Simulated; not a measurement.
# ε₂ of CaO: r²SCAN, PBE and LDA compared

Lime (CaO), cubic, space group Fm3̄m (No. 225); a = 4.813 Å. The same cell was run with r²SCAN, PBE and LDA on 12 × 12 × 12 k-points with the bands interpolated in between, for independent particles. The plot shows ε₂.

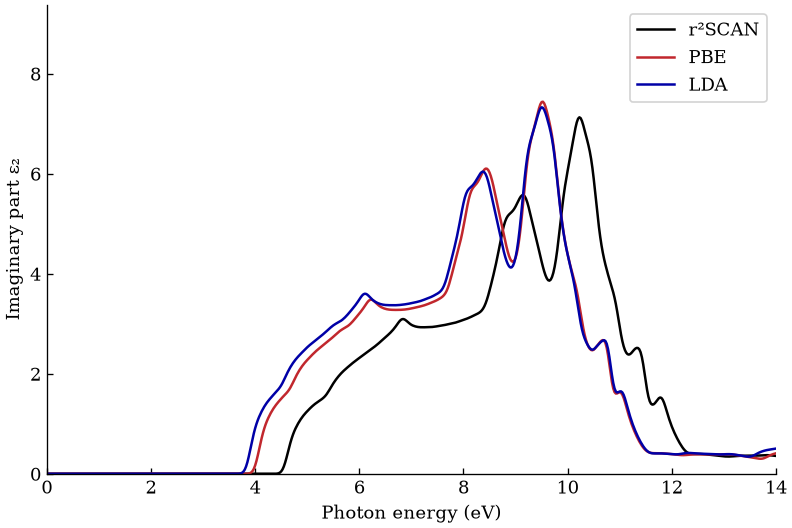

| functional | smallest vertical gap (eV) | ε∞ | one peak of ε₂ (eV) |
| --- | --- | --- | --- |
| r²SCAN | 4.58 | 3.56 | 10.2 |
| PBE | 4.03 | 3.92 | 9.5 |
| LDA | 3.86 | 4.04 | 9.5 |

r²SCAN opens the widest vertical gap, 4.58 eV, 0.72 eV more than LDA, and has the lowest ε∞. Moved up by 0.75 eV, the curve of LDA stays within 11 % of the tallest peak from that of r²SCAN. The attraction between electron and hole is left out; with a gap this wide it binds excitons that shape the first part of a measured spectrum. Local fields are left out. With r²SCAN the smallest gap of all, 4.20 eV, is indirect; the weak absorption that sets in there needs phonons and is missing here. All of these functionals as a rule give too small a gap.

Unless a measurement is named, the values are calculated.

Run times and hardware (SCF, optical response and bands, CaO, 2 atoms, k-mesh 8×8×8, dense mesh 12×12×12), all on 4 threads of Arm Neoverse V2, shared host:

| level | cutoff | wall time |
| --- | --- | --- |
| LDA | 420 eV | 3.3 s |
| r2SCAN | 500 eV | 6.9 s |
| PBE | 420 eV | 3.4 s |
